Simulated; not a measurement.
Single-point calculation of BN

- system: BN (Cm, 12 atoms in the cell)
- method: DFT PBE, scalar-relativistic, plane waves, PAW, PAW set soft_1, no spin polarisation

The structure derives from a Materials Project entry. Figures and captions count atoms from 1; the log counts them from 0 in places.

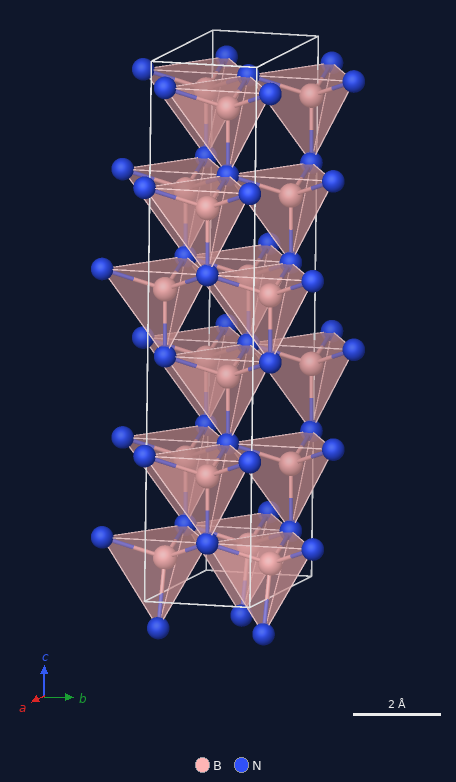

Figure 1. The structure (polyhedral view of the cell 2 times as large as that of the calculation, set on its symmetry axes, seen slightly off an axis; polyhedra are completed across the faces of the cell).

Input:
```yaml
crystal:
  lattice:
    - [1.8120810294, -1.8120810294, 0.0]
    - [1.8120810294, 0.0, -1.8120810294]
    - [9.2617474836, 6.8456394444, 5.6375854248]
  atoms:
    - { symbol: B, position: [0.9120444444, -0.3518222222, 0.3958] }
    - { symbol: B, position: [0.2824148148, 0.1296592593, 0.2291333333] }
    - { symbol: B, position: [0.5416740741, 0.1666962963, 0.5624666667] }
    - { symbol: B, position: [0.8009333333, 0.2037333333, 0.8958] }
    - { symbol: B, position: [0.1713037037, -0.3147851852, 0.7291333333] }
    - { symbol: B, position: [0.6527851852, 0.6111407407, 0.0624666667] }
    - { symbol: "N", position: [0.5694518519, 0.2778074074, 0.4374666667] }
    - { symbol: "N", position: [0.9398222222, 0.7592888889, 0.2708] }
    - { symbol: "N", position: [0.1990814815, -0.2036740741, 0.6041333333] }
    - { symbol: "N", position: [0.4583407407, -0.166637037, 0.9374666667] }
    - { symbol: "N", position: [-0.1712888889, -0.6851555556, 0.7708] }
    - { symbol: "N", position: [0.3101925926, 0.2407703704, 0.1041333333] }
basis:
  ecutwfc: 520.0
kpoints:
  mp_grid: { grid: [10, 10, 2] }
hamiltonian:
  xc: pbe
  pseudopotentials: { kind: paw, paw: { folder: soft_1 } }
scf:
  occupations: { method: gaussian, width: 0.05 }
output:
  forces: true
  stress: true
  eigenvalues: true
  write_density: true
  write_potential: true
  elf: true
  volumetric_format: npy
```

Command:
```bash
dft run input.yaml --threads 2 --pin off --max-ram 4096MiB --backend cpu --events-out ev --progress --plain --runs-dir out
```

Log:
```
Warning: crystal.symmetry: narrowed to the stabiliser of the k-point mesh — unitary ops 2 → 1; excluded 1 operation that carries a point of the 10×10×2 mesh (shift [0, 0, 0]) off the mesh (the run samples exactly the mesh kpoints.mp_grid names, as under crystal.symmetry.detect: false, and its converged state has the mesh's symmetry, not the crystal's; ε∞, the Born charges and the force constants of a linear response (`dielectric:` by the response, `phonons.method: dfpt`) are averaged over those of the crystal's operations that the state keeps within a tolerance, where `mesh_tensors`, `unaveraged_element` or `gamma_mean_max_change_ev_ang2` stands beside them; a row that `dielectric.field_direction` solves alone is averaged likewise, with nothing beside; a Γ-centred mesh of equal divisions is mapped onto itself by every operation and keeps the whole group, as does a half-shifted one under kpoints.further_shifts: images)
Engine: dft, aarch64-unknown-linux-gnu
Pseudopotentials: kind: paw
Pseudopotential: B, paw, valence charge 3, recommended cutoff 420 eV (normal), [file]
Pseudopotential: N, paw, valence charge 5, recommended cutoff 420 eV (normal), [file]
Functional definition: PBE
  parameter kappa = 0.804
  parameter beta = 0.06672455060314922
  exchange = pbe_x(kappa = kappa, mu = beta*pi^2/3)
  correlation = pbe_c(beta = beta)
Crystal: 12 atoms, lattice volume = 71.403 Å³
Basis set: ecut = 520 eV, 1935 PW (Γ), exchange–correlation on 40×40×192 points (8 copies of the dense FFT grid, shifted against one another)
Bands: 36, of which v1, the nominal top of the filled ones, is band 24 counted from 1 (23 counted from 0)
Symmetry: 1 space group operations
k-points: 104 of 200 (time reversal used)
Non-local potential: B, projectors of the file, l = 0: 2, l = 1: 2, l = 2: 1
Non-local potential: N, projectors of the file, l = 0: 2, l = 1: 2, l = 2: 1
PAW form: soft (Blöchl's): semilocal exchange-correlation on the pseudo side does not see the compensation charge
PAW one-centre angular grid: B, 110 points (default); XC on 64 Gauss nodes
PAW one-centre angular grid: N, 110 points (default); XC on 64 Gauss nodes
Initial density: superposition of atomic densities (chi_scale 0.1, normalization cell, long waves kept (reshape's long-wave potential 0.00 eV rms))
Initial wavefunctions: pseudopotential atomic-orbital guess
Functional: x = pbe(κ = 0.804, μ = 0.2195149727645171), c = pbe(β = 0.06672455060314922)
SCF iter   1: F=—  HF=-3256.853334 eV  |F-HF|=—  |Δ(HF+E_count)|=         —  Δρ=1.44e-1  dr2=1.20e1  ethr=3.10e-3  ⟨swp⟩=6.7  Hψ=16927  notcnv=0  defer=75
preconditioner: auto → none  [insulator: Δε(μ)=4.961 eV  Ē_g=18.055 eV  σ=0.050 eV  W_gap=1.00  n_scr=10 (ndim 8)  ℏωp=30.4 eV  f_vac=0.000  D(μ)=0.00/eV (n_scr^D=0)  ε∞_Penn≈3.8]
SCF iter   2: F=—  HF=-3253.170965 eV  |F-HF|=—  |Δ(HF+E_count)|=    3.68e0  Δρ=5.01e-2  dr2=1.00e0  ethr=3.10e-3  ⟨swp⟩=2.9  Hψ=8157  notcnv=0  defer=647
SCF iter   3: F=—  HF=-3253.018272 eV  |F-HF|=—  |Δ(HF+E_count)|=   1.53e-1  Δρ=1.46e-2  dr2=7.59e-2  ethr=2.09e-3  ⟨swp⟩=2.0  Hψ=3698  notcnv=0  defer=647
SCF iter   4: F=—  HF=-3253.022577 eV  |F-HF|=—  |Δ(HF+E_count)|=   4.30e-3  Δρ=1.44e-3  dr2=5.70e-4  ethr=1.58e-4  ⟨swp⟩=3.0  Hψ=6194  notcnv=0  defer=647
SCF iter   5: F=—  HF=-3253.022896 eV  |F-HF|=—  |Δ(HF+E_count)|=   3.19e-4  Δρ=2.82e-4  dr2=5.60e-5  ethr=1.19e-6  ⟨swp⟩=2.0  Hψ=5424  notcnv=0  defer=647
SCF iter   6: F=—  HF=-3253.022925 eV  |F-HF|=—  |Δ(HF+E_count)|=   2.93e-5  Δρ=4.61e-5  dr2=8.90e-7  ethr=1.17e-7  ⟨swp⟩=2.0  Hψ=5485  notcnv=0  defer=647
SCF iter   7: F=-3253.022925 eV  HF=-3253.022925 eV  |F-HF|=1.18e-10  |Δ(HF+E_count)|=   1.79e-7  Δρ=1.40e-5  dr2=9.03e-8  ethr=2.08e-10  ⟨swp⟩=18.4  Hψ=30883  notcnv=0
SCF 1 converged in 7 iterations: F = -3253.022925 eV  dr2 = 9.03e-8
  greatest PAW one-centre occupation: 0.789 electrons in one spin orbital (limit 2), on the N atom at site 11 (counted from 0), in its partial waves of l = 0
SCF converged after 7 iterations
Free energy (F): -3253.022925 eV
Harris-Foulkes:  -3253.022925 eV  (|F-HF|=1.18e-10)
Internal energy: -3253.022925 eV  (E = F + TS)
E sigma→0 (E₀):  -3253.022925 eV
Fermi energy:    13.097908 eV
--- Per-component energies (eV) ---
  E_band       = 155.822863
  E_kinetic    = 1097.858605
  E_local      = -953.023564  (includes V_loc(G=0)·N_el)
  E_nonlocal   = 253.337681
  E_hartree    = 293.988662
  E_xc         = -558.328231
  E_vxc        = -690.390108  (∫ρ·V_xc dr)
  E_paw        = -1239.715776  (= ΣΔE_a)
  E_vpaw       = -139.936944  (= ΣTr[D̂ρ^β])
  E_aug_tail   = -0.000103  (compensation charges beyond the density's cutoff)
  E_ewald      = -2147.140201
  E_smearing   = -0.000000  (= −TS)
  E_closure    = -0.000000  (closes the sum)
  Σ components = -3253.022925   (vs F -3253.022925, Δ=0.00e0)
--- Forces (eV/Å), atoms counted from 1 ---
  atom   1  B      0.02976062     0.04458736     0.02976104
  atom   2  B      0.02138775     0.14507014     0.02138864
  atom   3  B      0.03257429     0.03623473     0.03257491
  atom   4  B     -0.11466901     0.12249931    -0.11466892
  atom   5  B      0.02074093     0.05454336     0.02074140
  atom   6  B     -0.99905757     1.89672110    -0.99905740
  atom   7  N     -0.03415988    -0.03382059    -0.03416035
  atom   8  N     -0.04548337    -0.00656467    -0.04548448
  atom   9  N     -0.02718279    -0.04936024    -0.02718335
  atom  10  N      0.97734120    -2.09705124     0.97734075
  atom  11  N      0.03053811    -0.23984416     0.03053751
  atom  12  N      0.10821424     0.12699005     0.10821417
  max |Σ_I F_I| component: 5.14e-6 eV/Å
--- Stress (GPa, compression-positive) ---
       -3.942953       4.761965      -6.295648
        4.761963       7.397808       4.761955
       -6.295648       4.761956      -3.942923
  P = ⅓ Tr σ = -0.1627 GPa (-1.627 kbar)
--- Band table (eV; the first three rows and the last of 104) ---
  k-point 0: bands = ["-9.0966", "-8.4463", "-8.3801", "-6.5945", "-6.5234", "-4.8803", "0.4643", "3.2158", "3.3407", "8.0410", "8.1740", "9.0824", "9.1833", "9.4373", "9.4653", "9.5608", "9.7335", "10.1734", "10.4334", "10.5332", "10.5676", "10.9274", "11.1395", "11.2869", "18.9217", "19.8519", "19.9615", "20.1307", "20.3046", "20.4117", "20.4985", "20.6001", "20.8295", "20.9737", "21.0432", "21.0889"]
  k-point 1: bands = ["-8.9821", "-8.8576", "-7.6365", "-7.5798", "-5.5176", "-5.3905", "1.2504", "1.4031", "5.5922", "5.7271", "9.1293", "9.1753", "9.2738", "9.4157", "9.6756", "9.9178", "10.0051", "10.0907", "10.1633", "10.3152", "10.7837", "10.8656", "10.9686", "11.0225", "18.9347", "19.9704", "20.0068", "20.1211", "20.1732", "20.4200", "20.5117", "20.6266", "20.8013", "20.8454", "21.0446", "21.1217"]
  k-point 2: bands = ["-8.8764", "-8.3169", "-8.0781", "-6.5652", "-6.1660", "-4.7408", "0.7090", "3.0297", "3.8148", "7.6239", "8.1952", "8.2867", "8.3829", "8.7609", "8.9388", "9.0357", "9.3172", "9.5390", "9.8176", "10.0145", "10.1933", "10.4672", "10.7326", "11.0442", "19.1717", "19.5870", "19.8683", "20.2542", "20.3969", "20.5247", "20.7650", "20.9547", "21.1928", "21.2604", "21.5040", "21.7016"]
  k-point 103: bands = ["-4.9027", "-4.7507", "-4.5635", "-4.2052", "-4.0149", "-3.5818", "0.4800", "1.4022", "1.5232", "2.0351", "2.8441", "3.0352", "5.0976", "5.4058", "6.2418", "6.4939", "6.6618", "6.9230", "7.2004", "7.3349", "8.1135", "8.2805", "8.9234", "9.3252", "15.6658", "17.2792", "17.4596", "19.6429", "19.7419", "19.9944", "20.4549", "21.4662", "21.7818", "22.2098", "22.5131", "22.6667"]
```

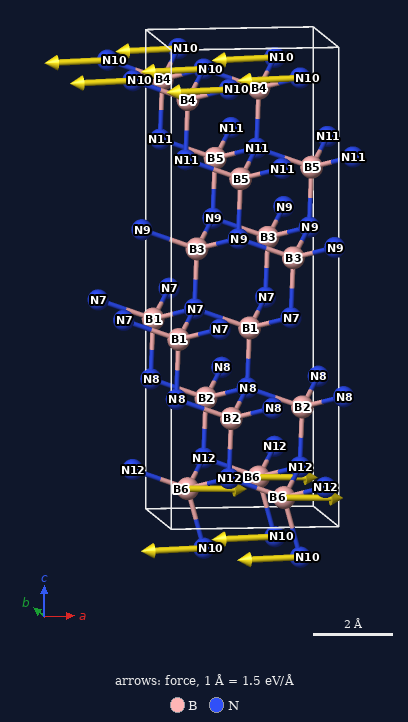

Figure 2. Forces on the atoms as yellow arrows (ball-and-stick view of the cell 2 times as large as that of the calculation, set on its symmetry axes, seen slightly off an axis; bonded neighbours outside the cell are drawn too; atoms are numbered from 1 in the order of the input); the smallest are left out. The largest act on N10 (2.51 eV/Å); B6 (2.37 eV/Å). The geometry is not a stationary point of this energy.

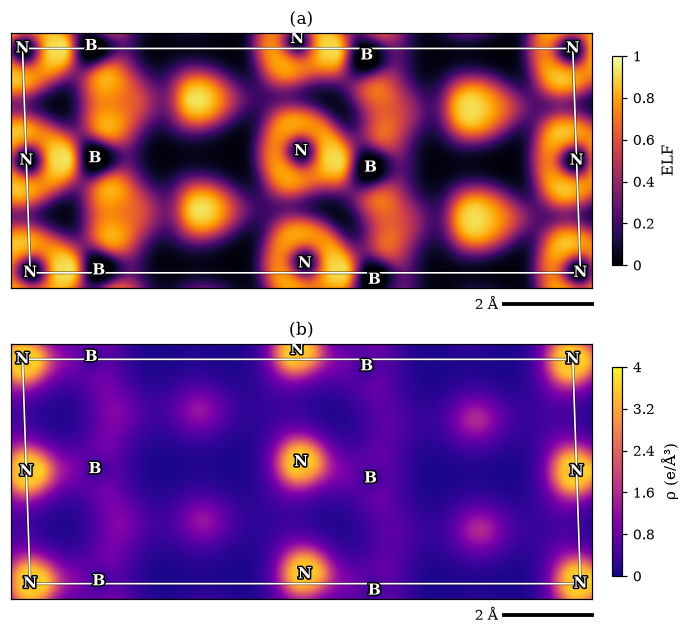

Figure 3. (a) ELF; (b) valence electron density on the (110) plane of the conventional cell. Away from the nuclei the density in this plane falls to 0.08 e/Å³ at its lowest. Core electrons are frozen (PAW), so the fields are smoothed inside the atomic spheres.

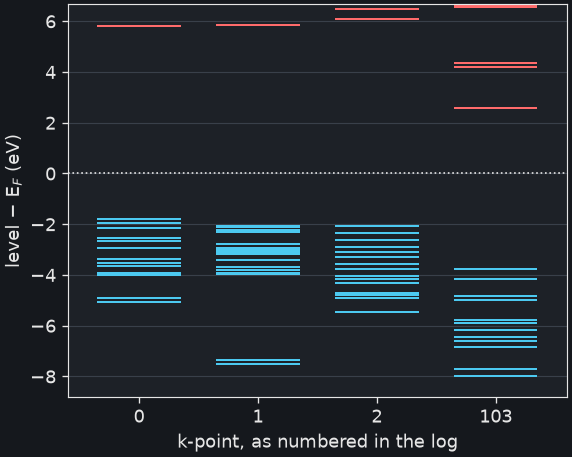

Figure 4. Kohn–Sham levels near the Fermi level (dotted) at the few k-points that the log prints; levels within 0.02 eV of each other stand side by side. Among these points the highest filled and lowest empty levels are 4.38 eV apart; the gap on the full mesh, 3.62 eV, has an edge at a point that isn't printed.

Key numbers:

```json
{"quantity": "outcome", "value": "converged"}
{"quantity": "space group (tolerance 0.01 Å)", "value": "Cm (8)"}
{"quantity": "electrons treated", "value": "48"}
{"quantity": "free energy", "value": "−3253.0229 eV"}
{"quantity": "Fermi energy", "value": "13.098 eV"}
{"quantity": "gap on the k-point mesh", "value": "3.62 eV"}
{"quantity": "pressure", "value": "−0.16 GPa"}
{"quantity": "largest force (length of the vector)", "value": "2.512 eV/Å"}
{"quantity": "hardware", "value": "2 threads of Arm Neoverse N1, 98 GiB of memory available, shared host"}
{"quantity": "wall time", "value": "41 s (CPU time 81 s)"}
{"quantity": "peak memory", "value": "0.51 GiB"}
```

The program warns: the k-point mesh lowers the symmetry that the run can use.
